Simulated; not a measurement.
# VMoS5: what a guessed cell relaxes into

Where does this trial cell of VMoS5 go when cell and atoms are let free?

Method: DFT PBE, scalar-relativistic, plane waves, PAW.

## 1. Starting point

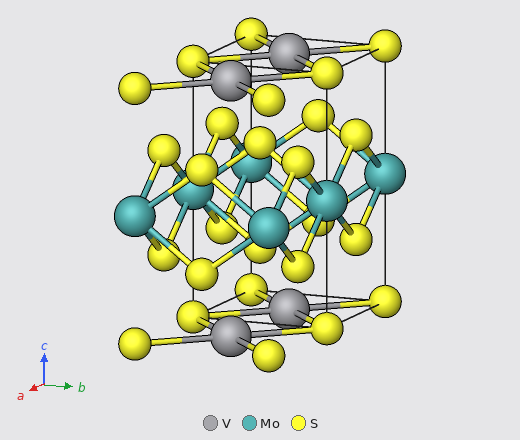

Start, viewed slightly off an axis; vanadium grey, molybdenum teal, sulfur yellow. 2×1×1 cells are drawn. Atoms on the faces are drawn again on the opposite ones.

As a file:

```
V Mo S
1.0
     4.32695    0.00000    0.00000
     0.00000    4.32695    0.00000
     0.00000    0.00000    7.73507
V Mo S
1 1 5
Direct
  0.50000 0.50000 0.00000
  0.00000 0.00000 0.50000
  0.00000 0.50000 0.29578
  0.00000 0.50000 0.70422
  0.50000 0.00000 0.29578
  0.50000 0.00000 0.70422
  0.00000 0.00000 0.00000
```

The cell is invented: species swapped into a database cell of SiAgPt5 (P4/mmm, No. 123), with Mo on the Si sites, V on the Ag sites and S on the Pt sites. The dimensions are guesses.

## 2. A first look at the guess

The input, input.yaml:

```yaml
crystal:
  lattice:
    - [4.32695306, 0.0, 0.0]
    - [0.0, 4.32695306, 0.0]
    - [0.0, 0.0, 7.73507285]
  atoms:
    - { symbol: V, position: [0.5, 0.5, 0.0], spin: -2.0 }
    - { symbol: Mo, position: [0.0, 0.0, 0.5], spin: 1.0 }
    - { symbol: S, position: [0.0, 0.5, 0.29577899] }
    - { symbol: S, position: [0.0, 0.5, 0.70422101] }
    - { symbol: S, position: [0.5, 0.0, 0.29577899] }
    - { symbol: S, position: [0.5, 0.0, 0.70422101] }
    - { symbol: S, position: [0.0, 0.0, 0.0] }
basis:
  ecutwfc: 420
kpoints:
  mp_grid: { grid: [4, 4, 2] }
hamiltonian:
  xc: pbe
scf:
  occupations: { method: gaussian, width: 0.1 }
  lower_state_search: "off"
output:
  forces: true
  stress: true
  eigenvalues: true
  populations: true
magnetization:
  spin_polarized: true
```

Run with:

```bash
$ dft run input.yaml --threads 1 --pin off --max-ram 2560MiB --backend cpu --events-out ev --progress --plain --runs-dir out
```

Standard output:

```text
Warning: RAYON_NUM_THREADS=1 ignored (pool sized by the plan → 1); use --threads N
Engine: dft, x86_64-unknown-linux-gnu
Pseudopotentials: kind: paw
Pseudopotential: V, paw, valence charge 13, recommended cutoff 420 eV (normal), V.paw
Pseudopotential: Mo, paw, valence charge 14, recommended cutoff 420 eV (normal), Mo.paw
Pseudopotential: S, paw, valence charge 6, recommended cutoff 420 eV (normal), S.paw
Functional definition: PBE
  parameter kappa = 0.804
  parameter beta = 0.06672455060314922
  exchange = pbe_x(kappa = kappa, mu = beta*pi^2/3)
  correlation = pbe_c(beta = beta)
Crystal: 7 atoms, lattice volume = 144.820 Å³
Basis set: ecut = 420 eV, 2825 PW (Γ), exchange–correlation on 60×60×108 points (8 copies of the dense FFT grid, shifted against one another)
Bands: 37, of which v1, the nominal top of the filled ones, is band 29 counted from 1 (28 counted from 0)
Symmetry: 16 space group operations
Space group: P4/mmm (ITA 123), of the structure as read, at distance tolerance 5.3e-5 Å
Magnetic group: BNS 123.339 (UNI 999), of the structure as read, at distance tolerance 5.3e-5 Å
k-points: 12 of 32
Non-local potential: V, projectors of the file, l = 0: 3, l = 1: 2, l = 2: 3, l = 3: 1
Non-local potential: Mo, projectors of the file, l = 0: 3, l = 1: 2, l = 2: 2, l = 3: 1
Non-local potential: S, projectors of the file, l = 0: 2, l = 1: 2, l = 2: 2
PAW form: soft (Blöchl's): semilocal exchange-correlation on the pseudo side does not see the compensation charge
PAW one-centre angular grid: V, 590 points (default); XC on 64 Gauss nodes
PAW one-centre angular grid: Mo, 590 points (default); XC on 64 Gauss nodes
PAW one-centre angular grid: S, 110 points (default); XC on 64 Gauss nodes
Initial density: superposition of atomic densities (chi_scale 0.1, normalization cell, long waves kept (reshape's long-wave potential 0.34 eV rms))
Starting moments: Σ|m| = 3 μB on 2 of 7 sites
Initial wavefunctions: pseudopotential atomic-orbital guess
Functional: x = pbe(κ = 0.804, μ = 0.2195149727645171), c = pbe(β = 0.06672455060314922)
SCF iter   1: F=—  HF=-12392.953405 eV  |F-HF|=—  |Δ(HF+E_count)|=         —  Δρ=1.88e-1 (↑1.88e-1 ↓1.31e-1)  dr2=3.77e2  dr2_m=1.21e0  M=-0.917 μB ∫|m|=1.206 μB  β_m=0.30  ethr=3.10e-3  ⟨swp⟩=5.7  Hψ=3317  notcnv=0
preconditioner: auto → Kerker (q_TF=auto, 2.336 Å⁻¹)  [metal: Δε(μ)=0.019 eV  Ē_g=6.663 eV  σ=0.100 eV  W_gap=0.10  n_scr=36 (ndim 8)  ℏωp=19.8 eV  f_vac=0.002  D(μ)=9.76/eV (n_scr^D=108)]
spin=Collinear: Kerker preconditioning applied to the charge; magnetization (m = ρ↑ − ρ↓) channel mixes plain (no charge-response kernel on spin).
SCF iter   2: F=—  HF=-12392.982405 eV  |F-HF|=—  |Δ(HF+E_count)|=   2.90e-2  Δρ=1.46e-1 (↑6.93e-2 ↓1.46e-1)  dr2=9.64e1  dr2_m=2.35e0  M=0.798 μB ∫|m|=0.956 μB  β_m=0.30  ethr=3.10e-3  ⟨swp⟩=5.1  Hψ=2718  notcnv=0  defer=55
SCF iter   3: F=—  HF=-12379.671976 eV  |F-HF|=—  |Δ(HF+E_count)|=    1.33e1  Δρ=1.03e-1 (↑5.08e-2 ↓1.03e-1)  dr2=5.51e1  dr2_m=1.07e0  M=1.009 μB ∫|m|=1.270 μB  β_m=0.30  ethr=3.10e-3  ⟨swp⟩=4.1  Hψ=2183  notcnv=0  defer=48
SCF iter   4: F=—  HF=-12382.501504 eV  |F-HF|=—  |Δ(HF+E_count)|=    2.83e0  Δρ=1.52e-1 (↑1.52e-1 ↓1.41e-1)  dr2=2.65e2  dr2_m=1.79e-1  M=-0.636 μB ∫|m|=1.072 μB  β_m=0.30  ethr=3.10e-3  ⟨swp⟩=3.7  Hψ=2651  notcnv=0  defer=42
SCF iter   5: F=—  HF=-12375.387423 eV  |F-HF|=—  |Δ(HF+E_count)|=    7.11e0  Δρ=4.03e-2 (↑1.38e-2 ↓4.03e-2)  dr2=5.58e0  dr2_m=7.44e-1  M=-0.687 μB ∫|m|=2.786 μB  β_m=1.00  ethr=3.10e-3  ⟨swp⟩=2.8  Hψ=1912  notcnv=0  defer=44
SCF iter   6: F=—  HF=-12376.046730 eV  |F-HF|=—  |Δ(HF+E_count)|=   6.59e-1  Δρ=6.96e-2 (↑2.26e-2 ↓6.96e-2)  dr2=2.64e1  dr2_m=1.47e0  M=-2.190 μB ∫|m|=3.904 μB  β_m=0.30  ethr=3.10e-3  ⟨swp⟩=2.5  Hψ=1307  notcnv=0  defer=34
SCF iter   7: F=—  HF=-12385.445066 eV  |F-HF|=—  |Δ(HF+E_count)|=    9.40e0  Δρ=1.86e-1 (↑1.86e-1 ↓1.45e-1)  dr2=2.56e2  dr2_m=6.75e-1  M=0.225 μB ∫|m|=2.155 μB  β_m=0.30  ethr=3.10e-3  ⟨swp⟩=3.1  Hψ=2049  notcnv=0  defer=37
SCF iter   8: F=—  HF=-12375.670662 eV  |F-HF|=—  |Δ(HF+E_count)|=    9.77e0  Δρ=2.37e-2 (↑2.36e-2 ↓2.37e-2)  dr2=4.80e0  dr2_m=5.82e-2  M=0.076 μB ∫|m|=3.235 μB  β_m=1.00  ethr=3.10e-3  ⟨swp⟩=3.2  Hψ=2134  notcnv=0  defer=44
SCF iter   9: F=—  HF=-12378.511349 eV  |F-HF|=—  |Δ(HF+E_count)|=    2.84e0  Δρ=1.22e-1 (↑7.36e-2 ↓1.22e-1)  dr2=1.04e2  dr2_m=1.03e0  M=-1.359 μB ∫|m|=3.538 μB  β_m=0.30  ethr=3.10e-3  ⟨swp⟩=2.8  Hψ=1956  notcnv=0  defer=41
SCF iter  10: F=—  HF=-12375.708443 eV  |F-HF|=—  |Δ(HF+E_count)|=    2.80e0  Δρ=4.27e-2 (↑1.10e-2 ↓4.27e-2)  dr2=3.01e0  dr2_m=9.28e-1  M=-1.090 μB ∫|m|=4.569 μB  β_m=1.00  ethr=3.10e-3  ⟨swp⟩=2.7  Hψ=1945  notcnv=0  defer=41
SCF iter  11: F=—  HF=-12375.701052 eV  |F-HF|=—  |Δ(HF+E_count)|=   7.39e-3  Δρ=8.96e-3 (↑4.65e-3 ↓8.96e-3)  dr2=5.42e-1  dr2_m=1.41e-2  M=-0.896 μB ∫|m|=4.861 μB  β_m=1.00  ethr=3.10e-3  ⟨swp⟩=2.2  Hψ=1135  notcnv=0  defer=36
SCF iter  12: F=—  HF=-12375.982423 eV  |F-HF|=—  |Δ(HF+E_count)|=   2.81e-1  Δρ=5.39e-2 (↑1.05e-2 ↓5.39e-2)  dr2=8.97e0  dr2_m=9.62e-1  M=0.581 μB ∫|m|=4.127 μB  β_m=0.30  ethr=9.51e-4  ⟨swp⟩=3.0  Hψ=1604  notcnv=0  defer=44
SCF iter  13: F=—  HF=-12375.755288 eV  |F-HF|=—  |Δ(HF+E_count)|=   2.27e-1  Δρ=8.20e-3 (↑5.19e-3 ↓8.20e-3)  dr2=4.15e-1  dr2_m=1.11e-2  M=-0.198 μB ∫|m|=4.708 μB  β_m=0.30  ethr=9.51e-4  ⟨swp⟩=2.8  Hψ=1626  notcnv=0  defer=40
SCF iter  14: F=—  HF=-12375.765013 eV  |F-HF|=—  |Δ(HF+E_count)|=   9.72e-3  Δρ=8.79e-3 (↑3.56e-3 ↓8.79e-3)  dr2=7.99e-2  dr2_m=4.64e-2  M=-0.548 μB ∫|m|=4.928 μB  β_m=1.00  ethr=7.28e-4  ⟨swp⟩=2.2  Hψ=994  notcnv=0  defer=40
SCF iter  15: F=—  HF=-12375.769252 eV  |F-HF|=—  |Δ(HF+E_count)|=   4.24e-3  Δρ=3.37e-3 (↑1.30e-3 ↓3.37e-3)  dr2=4.98e-2  dr2_m=2.42e-3  M=-0.532 μB ∫|m|=5.031 μB  β_m=0.30  ethr=1.40e-4  ⟨swp⟩=2.2  Hψ=979  notcnv=0  defer=40
Mixer restart at iter 15: flushing history
spin-set hold released at iteration 15 (site moments' squared step at or under half its running peak, from the soft ceiling on): the magnetisation degrees of freedom join the quasi-Newton model from the next iteration; the mixer history was flushed
SCF iter  16: F=—  HF=-12375.785949 eV  |F-HF|=—  |Δ(HF+E_count)|=   1.67e-2  Δρ=6.65e-3 (↑1.63e-3 ↓6.65e-3)  dr2=1.22e-1  dr2_m=1.56e-2  M=-0.302 μB ∫|m|=4.934 μB  β_m=0.27  ethr=8.74e-5  ⟨swp⟩=2.2  Hψ=1032  notcnv=0  defer=41
SCF iter  17: F=—  HF=-12375.787425 eV  |F-HF|=—  |Δ(HF+E_count)|=   1.48e-3  Δρ=4.43e-3 (↑7.14e-4 ↓4.43e-3)  dr2=6.56e-2  dr2_m=5.54e-3  M=-0.531 μB ∫|m|=5.079 μB  β_m=0.11  ethr=8.74e-5  ⟨swp⟩=2.1  Hψ=1099  notcnv=0  defer=41
SCF iter  18: F=—  HF=-12375.790033 eV  |F-HF|=—  |Δ(HF+E_count)|=   2.61e-3  Δρ=1.80e-3 (↑6.06e-4 ↓1.80e-3)  dr2=9.86e-3  dr2_m=1.16e-3  M=-0.464 μB ∫|m|=5.061 μB  β_m=0.28  ethr=8.74e-5  ⟨swp⟩=1.0  Hψ=901  notcnv=0  defer=41
SCF iter  19: F=—  HF=-12375.797066 eV  |F-HF|=—  |Δ(HF+E_count)|=   7.03e-3  Δρ=7.06e-4 (↑4.66e-4 ↓7.06e-4)  dr2=4.61e-4  dr2_m=3.99e-4  M=-0.410 μB ∫|m|=5.100 μB  β_m=0.49  ethr=1.73e-5  ⟨swp⟩=1.3  Hψ=892  notcnv=0  defer=41
SCF iter  20: F=—  HF=-12375.797580 eV  |F-HF|=—  |Δ(HF+E_count)|=   5.14e-4  Δρ=2.49e-4 (↑2.15e-4 ↓2.49e-4)  dr2=1.24e-4  dr2_m=4.96e-5  M=-0.381 μB ∫|m|=5.123 μB  β_m=0.71  ethr=8.09e-7  ⟨swp⟩=2.0  Hψ=1453  notcnv=0  defer=41
SCF iter  21: F=—  HF=-12375.797681 eV  |F-HF|=—  |Δ(HF+E_count)|=   1.00e-4  Δρ=1.97e-4 (↑1.45e-4 ↓1.97e-4)  dr2=1.14e-4  dr2_m=2.63e-5  M=-0.369 μB ∫|m|=5.136 μB  β_m=0.86  ethr=2.18e-7  ⟨swp⟩=2.0  Hψ=1318  notcnv=0  defer=41
SCF iter  22: F=—  HF=-12375.797707 eV  |F-HF|=—  |Δ(HF+E_count)|=   2.64e-5  Δρ=2.21e-4 (↑3.60e-5 ↓2.21e-4)  dr2=1.21e-4  dr2_m=1.70e-5  M=-0.363 μB ∫|m|=5.141 μB  β_m=0.87  ethr=2.01e-7  ⟨swp⟩=2.2  Hψ=1205  notcnv=0  defer=41
SCF iter  23: F=—  HF=-12375.797697 eV  |F-HF|=—  |Δ(HF+E_count)|=   1.04e-5  Δρ=2.21e-5 (↑1.26e-5 ↓2.21e-5)  dr2=3.64e-6  dr2_m=9.83e-8  M=-0.365 μB ∫|m|=5.145 μB  β_m=0.82  ethr=2.01e-7  ⟨swp⟩=1.3  Hψ=849  notcnv=0  defer=41
SCF iter  24: F=—  HF=-12375.797708 eV  |F-HF|=—  |Δ(HF+E_count)|=   1.13e-5  Δρ=2.00e-5 (↑9.22e-6 ↓2.00e-5)  dr2=1.81e-6  dr2_m=1.59e-7  M=-0.365 μB ∫|m|=5.145 μB  β_m=0.91  ethr=6.38e-9  ⟨swp⟩=1.8  Hψ=931  notcnv=0  defer=42
SCF iter  25: F=—  HF=-12375.797708 eV  |F-HF|=—  |Δ(HF+E_count)|=   7.19e-8  Δρ=1.25e-5 (↑3.26e-6 ↓1.25e-5)  dr2=5.87e-7  dr2_m=5.21e-8  M=-0.365 μB ∫|m|=5.144 μB  β_m=0.80  ethr=3.18e-9  ⟨swp⟩=1.2  Hψ=845  notcnv=0  defer=42
SCF iter  26: F=—  HF=-12375.797708 eV  |F-HF|=—  |Δ(HF+E_count)|=   2.64e-9  Δρ=6.24e-6 (↑7.57e-7 ↓6.24e-6)  dr2=1.10e-7  dr2_m=1.21e-8  M=-0.365 μB ∫|m|=5.144 μB  β_m=0.74  ethr=1.03e-9  ⟨swp⟩=1.1  Hψ=844  notcnv=0  defer=42
SCF iter  27: F=-12375.797708 eV  HF=-12375.797708 eV  |F-HF|=5.05e-9  |Δ(HF+E_count)|=   2.81e-9  Δρ=1.17e-6 (↑6.94e-7 ↓1.17e-6)  dr2=6.69e-9  dr2_m=7.22e-10  M=-0.365 μB ∫|m|=5.144 μB  ethr=1.75e-10  ⟨swp⟩=8.1  Hψ=2752  notcnv=0
the search or the solves at the SCF's close seem to have found levels that the self-consistency loop had missed (the run counts 1). By its estimate they hold under 1e-12 electrons; where the run keeps them, the occupations were computed again with them
SCF 1 converged in 27 iterations: F = -12375.797708 eV  dr2 = 6.69e-9
SCF converged after 27 iterations
Magnetization: -0.3650 μB (28.3175 up, 28.6825 down)
Absolute magnetization: 5.1422 μB (∫|ρ↑−ρ↓|, with the PAW one-centre terms)
Spin contamination: 2.0921 ħ² per cell (⟨S²⟩ above its minimum at these occupations)
Per-site moments (μB) at R_I (Å): [(-2.537362086079395, 1.2620923633732763), (1.266226278974733, 1.105005064707035), (0.08856199093203322, 1.105005064707035), (0.08856199093203328, 1.1050050647070353), (0.08856199093203344, 1.105005064707035), (0.08856199093203318, 1.1050050647070353), (0.2750671881249197, 1.2620923633732763)]
Free energy (F): -12375.797708 eV
Harris-Foulkes:  -12375.797708 eV  (|F-HF|=5.05e-9)
Internal energy: -12375.751249 eV  (E = F + TS)
E sigma→0 (E₀):  -12375.774478 eV
Entropy (-TS):   -0.046459 eV (-6.637 meV/atom)
Fermi energy:    7.515559 eV
--- Per-component energies (eV) ---
  E_band       = -459.798442
  E_kinetic    = 1277.602372
  E_local      = -3312.444187  (includes V_loc(G=0)·N_el)
  E_nonlocal   = 247.988385
  E_hartree    = 1253.892814
  E_xc         = -784.127265
  E_vxc        = -811.011813  (∫ρ·V_xc dr)
  E_paw        = -7317.384497  (= ΣΔE_a)
  E_vpaw       = -369.717452  (= ΣTr[D̂ρ^β])
  E_aug_tail   = 0.000319  (compensation charges beyond the density's cutoff)
  E_ewald      = -3741.279189
  E_smearing   = -0.046459  (= −TS)
  E_closure    = 0.000000  (closes the sum)
  Σ components = -12375.797708   (vs F -12375.797708, Δ=0.00e0)
--- Forces (eV/Å), atoms counted from 1 ---
  atom   1  V      0.00000000     0.00000000     0.00000000
  atom   2  Mo    -0.00000000     0.00000000     0.00000000
  atom   3  S      0.00000000     0.00000000     0.66247329
  atom   4  S      0.00000000     0.00000000    -0.66247329
  atom   5  S      0.00000000     0.00000000     0.66247329
  atom   6  S      0.00000000     0.00000000    -0.66247329
  atom   7  S     -0.00000000     0.00000000     0.00000000
  max |Σ_I F_I| component: 6.31e-30 eV/Å
--- Stress (GPa, compression-positive) ---
      -14.135698       0.000000       0.000000
        0.000000     -14.135698       0.000000
        0.000000       0.000000     -13.021581
  P = ⅓ Tr σ = -13.7643 GPa (-137.643 kbar)
--- Band table (eV; the first three rows and the last of 24) ---
  k-point 0 ↑: bands = ["-55.4053", "-54.2617", "-29.3869", "-29.1944", "-29.1944", "-28.3470", "-28.3195", "-28.3195", "-6.4971", "-5.5548", "-4.1163", "-4.0391", "-3.3235", "2.8119", "2.9185", "2.9185", "3.3871", "3.3871", "3.8706", "4.3859", "6.0691", "6.0691", "6.3419", "6.6149", "6.7627", "6.7627", "7.2318", "7.5796", "7.5796", "7.7068", "8.7891", "9.0402", "9.1969", "9.5100", "9.5100", "10.1517", "10.1517"]
  k-point 1 ↑: bands = ["-55.4053", "-54.2617", "-29.3870", "-29.1944", "-29.1944", "-28.3469", "-28.3195", "-28.3195", "-6.2531", "-5.9802", "-4.0161", "-3.8594", "-3.3578", "2.2578", "2.7912", "2.7912", "3.6069", "3.6069", "4.1201", "5.3086", "5.7999", "5.7999", "6.4241", "6.5723", "6.6168", "6.8655", "7.0426", "7.0426", "7.4228", "7.4228", "9.0336", "9.2247", "9.3810", "9.3810", "9.9346", "9.9533", "10.4586"]
  k-point 2 ↑: bands = ["-55.4053", "-54.2616", "-29.3869", "-29.1954", "-29.1943", "-28.3463", "-28.3241", "-28.3192", "-6.1782", "-5.3180", "-4.3983", "-4.0296", "-3.7884", "2.6664", "3.1830", "3.2908", "3.4421", "3.6506", "4.1051", "4.8390", "5.4266", "5.7597", "5.9951", "6.0500", "6.1977", "6.3890", "6.7739", "6.9997", "7.6508", "7.7022", "9.1963", "9.4856", "9.5973", "9.6433", "9.6575", "10.0008", "10.0041"]
  k-point 11 ↓: bands = ["-57.9131", "-53.3230", "-31.7808", "-31.7255", "-31.7255", "-27.3455", "-27.3455", "-27.1863", "-4.7732", "-4.7732", "-4.5147", "-4.5147", "-3.9515", "1.5826", "2.5172", "2.9893", "3.3213", "3.8846", "3.8846", "4.2298", "4.2298", "5.8360", "6.6513", "6.9887", "7.1376", "7.1623", "7.1623", "7.4395", "7.5954", "7.5954", "8.2443", "8.2530", "8.6390", "8.6954", "9.0280", "9.7138", "10.0266"]
--- Löwdin populations: 7 sites ---
  site symbol       q [e]    m [muB]
     0      V     12.0473    -2.7879
     1     Mo     13.3937     1.6224
     2      S      6.1931     0.1114
     3      S      6.1931     0.1114
     4      S      6.1931     0.1114
     5      S      6.1931     0.1114
     6      S      6.4263     0.3365
  spilling = 0.006320 (of n_electrons = 57.000000)
```

It took 15 s on 1 thread of AMD EPYC 7B13 (Zen 3), shared host; peak memory 0.51 GiB.

Site by site:

| atom | moment in the atom's sphere (μB) | Löwdin electrons |
| --- | --- | --- |
| V1 | -2.54 | 12.05 |
| Mo2 | 1.27 | 13.39 |
| S3 | 0.09 | 6.19 |
| S4 | 0.09 | 6.19 |
| S5 | 0.09 | 6.19 |
| S6 | 0.09 | 6.19 |
| S7 | 0.28 | 6.43 |

The Löwdin counts miss 0.36 of the 57 electrons, which the atomic orbitals do not span, so they are no charges.

Read-out: pressure -13.8 GPa, largest force 0.66 eV/Å, gap on this mesh none (metal). A guess like this is first relaxed loosely on the coarse mesh.

(Continued in part 2 of 4.)
